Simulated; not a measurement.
# Predicting a coupling of EuMg from a short series in isotropic strain

How does one exchange coupling of EuMg follow strain? One row of the series is withheld as a test of the fit.

Program: an electronic-structure code. Level of theory: PBEsol with U = 6 eV on Eu f; plane-wave spin-polarised DFT, collinear, default PAW files, exchange couplings from one run's states. Results are calculated unless marked as measured.

**1. The structure**

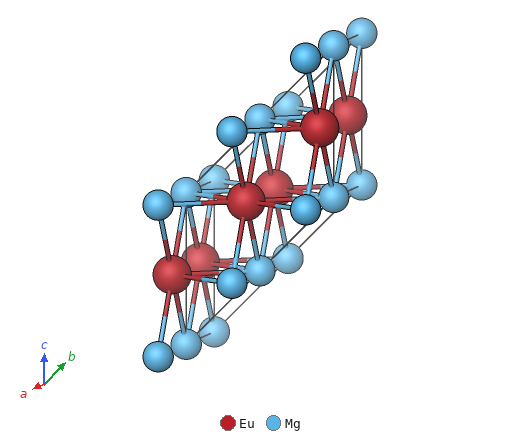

The cell as given, slightly off an axis (europium red, magnesium blue). 2×1×1 cells are drawn. Some periodic images of atoms are drawn too.

**2. The reference run**

Input file input.yaml:

```yaml
crystal:
  lattice:
    - [4.04133276, 0.0, 0.0]
    - [0.0, 8.08266552, 0.0]
    - [0.0, 4.04133276, 4.04133276]
  atoms:
    - { symbol: Eu, position: [0.5, 0.0, 0.5], spin: 7.1 }
    - { symbol: Eu, position: [0.5, 0.5, 0.5], spin: -7.1 }
    - { symbol: Mg, position: [0.0, 0.0, 0.0] }
    - { symbol: Mg, position: [0.0, 0.5, 0.0] }
magnetization:
  spin_polarized: true
kpoints:
  mp_grid: { grid: [10, 5, 10] }
  band_path:
    path:
      - [0.0, 0.0, 0.0]
      - [0.0, -0.5, 0.0]
      - [0.0, -1.0, -0.5]
      - [0.0, 0.0, 0.0]
      - [-0.5, 0.0, 0.0]
      - [-0.5, -0.5, 0.0]
      - [-0.5, -1.0, -0.5]
    npoints: 11
hamiltonian:
  xc: pbesol
  hubbard:
    sites: [{ species: Eu, l: f, u_eff: 6.0 }]
    projectors: ortho-atomic
scf:
  occupations: { method: fermi_dirac, width: 0.1 }
  lower_state_search: "off"
output:
  write_bands: true
  eigenstates:
    nscf_kmesh: { grid: [10, 5, 10] }
    top_band: c81
    exchange_couplings: { magnetic: [{ species: Eu }] }
checkpoint:
  read: ground.run
```

Started as:

```bash
$ dft run input.yaml --threads 4 --pin off --max-ram 8192MiB --backend cpu --events-out ev --progress --plain --runs-dir out
```

Numbers of over 12 decimals in the logs are rounded to 6 here.

Log:

```text
[...]
k-point 0 ↑: bands = [... 23 lower, 5.2840, 5.2858, 7.4708, 7.7654, 7.7654, 7.9687, 8.2261, 10.2871, ... 10 higher]
  k-point 1 ↑: bands = [... 23 lower, 5.2831, 5.2865, 6.8812, 7.8711, 7.9061, 7.9978, 8.5940, 10.1898, ... 10 higher]
  k-point 2 ↑: bands = [... 23 lower, 5.2888, 5.3018, 6.1697, 7.5948, 8.1826, 8.1829, 9.0327, 9.9670, ... 10 higher]
  k-point 71 ↓: bands = [... 23 lower, 5.3132, 5.4816, 6.4548, 6.6240, 7.4042, 8.0144, 9.1722, 9.2270, ... 10 higher]
Occupation matrices written to <dir>
[key lines of the parts left out:]
SCF converged after 2 iterations
Magnetization: -0.0000 μB (27.0000 up, 27.0000 down)
Free energy (F): -21152.839881 eV
Fermi energy:    7.426878 eV
```

The job ended after 8.2 min (4 threads of Arm Neoverse V1, shared host; peak memory 2.6 GiB).

The state is antiferromagnetic, the couplings are taken by the formula for constrained moments, and E = −Σ J_ij e_i·e_j over ordered pairs of unit vectors. The series follows the Eu–Eu pairs at 7.00 Å that are the strongest in this run. The other runs scale the cell and the atoms with it by 1 + ε, without relaxing, and converge the same order anew.

**3. The series**

| strain ε (%) | J (meV) | mean-field temperature (K) | largest moment (μB) | cheapest rotation on the mesh | gap |
| --- | --- | --- | --- | --- | --- |
| -4 | 1.008 | 133 | 7.03 | negative | none |
| -2 | 0.8758 | 112 | 7.04 | negative | none |
| 0 | 0.7775 | 96.7 | 7.05 | negative | none |
| +2 | ? | ? | ? | ? | ? |
| +4 | 0.6276 | 73.4 | 7.07 | negative | none |

The cheapest rotation is the lowest energy of a small turn of the moments; a negative one marks a state that is not the lowest by its couplings. Wanted: J at strain ε = +2 %.

**4. The fit**

J is a net of several terms, and no law is assured; as a first guess try a power of the distance, |J| ∝ d^(−n), a straight line of ln|J| against ln(1 + ε): ln|J| = a + b ln(1 + ε), with n = −b.

| x = ln(1 + ε) | y = ln\|J\| | x − x̄ | y − ȳ | fit |
| --- | --- | --- | --- | --- |
| -0.04082 | 0.007968 | -0.0354 | 0.219 | -0.002935 |
| -0.02020 | -0.1326 | -0.0148 | 0.0779 | -0.1240 |
| 0 | -0.2517 | 0.00545 | -0.0411 | -0.2425 |
| 0.03922 | -0.4659 | 0.0447 | -0.255 | -0.4727 |

With x̄ = -0.005451 and ȳ = -0.2105, least squares gives b = Σ(x − x̄)(y − ȳ)/Σ(x − x̄)² = -5.869 and a = ȳ − b x̄ = -0.2425. At x = 0.01980 the line gives y = -0.3588, so J = 0.699 meV.

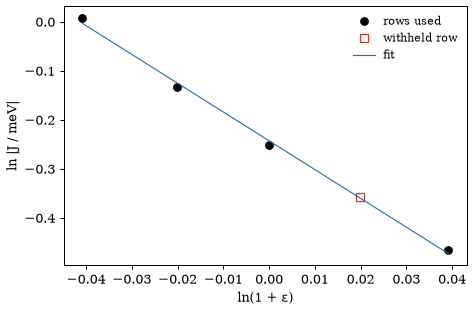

The straight-line fit, with the withheld run beside it.

**5. Summary of results**

```yaml
j_predicted_by_the_fit: 0.699 meV
j_of_the_withheld_run: 0.700 meV
mean_field_temperature_of_the_withheld_run: 84.5 K
largest_moment_of_the_withheld_run: 7.06 μB
its_cheapest_rotation_and_gap: negative, none
```

In words: The fit predicts 0.699 meV, and the withheld run gave 0.700 meV: a miss of under 1 %. The line holds the rows used within 2 % of J. The mean exponent is n = 5.9; between neighbouring rows it runs from 5.5 to 6.8. In 5 of the 5 runs the program gave no Tyablikov temperature (state not lowest). In every row the state is not the lowest by its own couplings, so another order may lie lower. Where the cheapest rotation is negative the state is not the lowest by its own couplings, or nearly so, and the mean-field temperature can be that of another order; the fit is made on J alone.

To bear in mind: Leaving out the upper third of the empty bands moves the rigid couplings by up to 8.6 % in these runs, a measure of how firm the rows are. Computed site moments are counted inside spheres whose size follows the cell. Atoms were strained with the cell and not relaxed. Couplings of f moments are uncertain: rigid ones can be several times the constrained ones, and both can miss. Temperatures are mean-field values for classical spins, which lie above the model's own transition. Against total energies, these couplings put the other orders at 13 meV («antiferro q=(0,0,1/2) +−», self-consistent 15), 14 meV («ferro +», self-consistent 18) and 22 meV («antiferro q=(1/2,1/2,1/2) +−», self-consistent 23) a magnetic atom above «antiferro q=(0,1/2,1/2) +−» (free energies at a smearing of 0.1 eV; pairs out to 9.9 Å, the last 1 Å of which moves the sums by up to 4.5 meV; q in fractions of the reciprocal vectors of the smallest cell). The cell is a computed entry of a database, at its computed volume; whether it is the phase that this substance takes at low temperature was not checked, so the results belong to this structure alone. The program's own search for lower states was off in the run that this rests on. The 4f shell is half filled, so it carries no orbital moment to first order.

[Logs and program files are shortened in this print: banners, set-up blocks, solver, clock and traceback lines can be left out without a mark of their own.]

[Logs are printed without paths, hosts, clocks, repeated set-up lines and the standing remarks that a program may print on its own settings, such as how far it seeks lower states.]

[Hosts, paths, dates, database ids (printed as entryN), source tags and the programs' standing remarks are cut or masked in the printed files.]

[Where a cell is said to come from a database of computed structures, the database is the Materials Project.]
